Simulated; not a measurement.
Single-point calculation, with input and output: FeN3H9Br3 (charge +1)

The run: single-point calculation of FeN3H9Br3 (mer-FeBr3(NH3)3), charge +1. Method and program: RKS PBE0-D4/def2-TZVP.

The geometry comes from this level: r2SCAN-D4/def2-SVP.

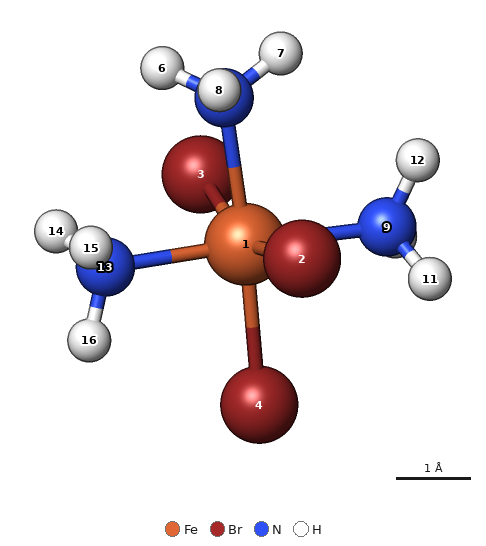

The input geometry (ball-and-stick view, seen at a tilt; atoms are numbered from 1 in the order of the input). Sticks mark near contacts. Bond lengths as drawn: Br–Fe 2.29 to 2.36 Å, Fe–N 2.00 to 2.10 Å and H–N 1.02 to 1.03 Å.

The input:
```yaml
crystal:
  periodic: [false, false, false]
  atoms:
    - {symbol: Fe, position_ang: [0.470566, 0.016348, 0.001345]}
    - {symbol: Br, position_ang: [0.114949, 0.158888, 2.318610]}
    - {symbol: Br, position_ang: [0.075550, 0.103877, -2.318844]}
    - {symbol: Br, position_ang: [2.755939, 0.033403, -0.030208]}
    - {symbol: N, position_ang: [-1.625586, -0.113183, -0.005436]}
    - {symbol: H, position_ang: [-1.963378, -0.746274, -0.737448]}
    - {symbol: H, position_ang: [-2.059266, 0.791038, -0.215831]}
    - {symbol: H, position_ang: [-2.008003, -0.417585, 0.896734]}
    - {symbol: N, position_ang: [0.544487, 2.027819, -0.013803]}
    - {symbol: H, position_ang: [0.953830, 2.372640, -0.889131]}
    - {symbol: H, position_ang: [1.142246, 2.361597, 0.749913]}
    - {symbol: H, position_ang: [-0.354304, 2.507184, 0.101083]}
    - {symbol: N, position_ang: [0.468739, -1.986050, 0.030933]}
    - {symbol: H, position_ang: [0.117844, -2.398725, -0.840208]}
    - {symbol: H, position_ang: [-0.063874, -2.382425, 0.812248]}
    - {symbol: H, position_ang: [1.430250, -2.328555, 0.140043]}
basis:
  gaussian: {orbitals: def2-TZVP, initial_orbitals: start.molden}
total_charge: 1
hamiltonian: {xc: pbe0, dispersion: d4}
scf: {omitted_lower_state_checks: [starts]}
output: {orbitals: {seedname: orbitals}}
```

Hardware: 4 threads of Intel Xeon, 108 GiB of memory available, shared host.

Run as:
```bash
dft run in.yaml --threads 4 --pin off --events-out ev --progress --plain --max-ram 9574MiB
```

Output:
```
Functional definition: PBE0
  name "PBE0"
  cite "Adamo & Barone, J. Chem. Phys. 110, 6158 (1999) doi:10.1063/1.478522"
  cite "Perdew, Burke & Ernzerhof, Phys. Rev. Lett. 77, 3865 (1996) doi:10.1103/PhysRevLett.77.3865"
  parent pbe
  parameter a = 0.25
  parameter kappa = 0.804
  parameter beta = 0.06672455060314922
  exchange = (1 - a)*pbe_x(kappa = kappa, mu = beta*pi^2/3) + a*exact_x
  correlation = pbe_c(beta = beta)
these checks for a lower state are left out or cut short: starts
2631 factors; their error is unknown
mean field evaluation 1: about -249100.9847 eV, gradient 2.4e2 eV
mean field evaluation 2: about -249104.9161 eV, gradient 7.0e0 eV
mean field evaluation 4: about -249106.4673 eV, gradient 7.8e-1 eV
mean field evaluation 8: about -249106.4685 eV, gradient 1.2e-5 eV
mean field -249106.46851155 eV, -9154.4938673707 hartree, gradient 1.3e-5 eV, S^2 0.000000; 0 other end points of the search recorded, 0 dependent functions left out
reference -249106.46854526 eV, -9154.4938686096 hartree; 80, 80 occupied and 256, 256 virtual orbitals, 2631 factors
Total energy: -249107.01444397 eV, -9154.5139300171 hartree
Checks for a lower state left out: starts
```

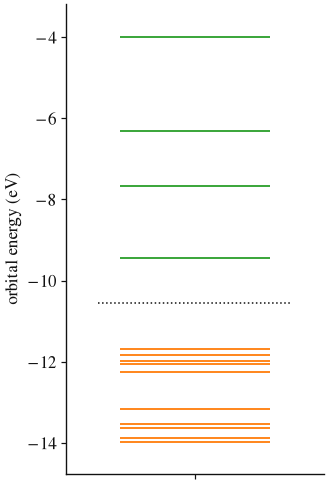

Orbital energies near the frontier; the dotted line parts filled from empty levels, and levels within 0.02 eV of each other stand side by side. Highest filled −11.68 eV, lowest empty −9.45 eV, 2.23 eV apart.

Summary:

```tsv
quantity	value
outcome	converged
total energy	−249107.0144 eV
mean-field energy	−249106.4685 eV
dispersion energy	−0.5459 eV
SCF solution under orbital rotations	stable
HOMO	−11.68 eV
LUMO	−9.45 eV
wall time	32 s (CPU time 2.1 min)
peak memory	3.1 GiB
```
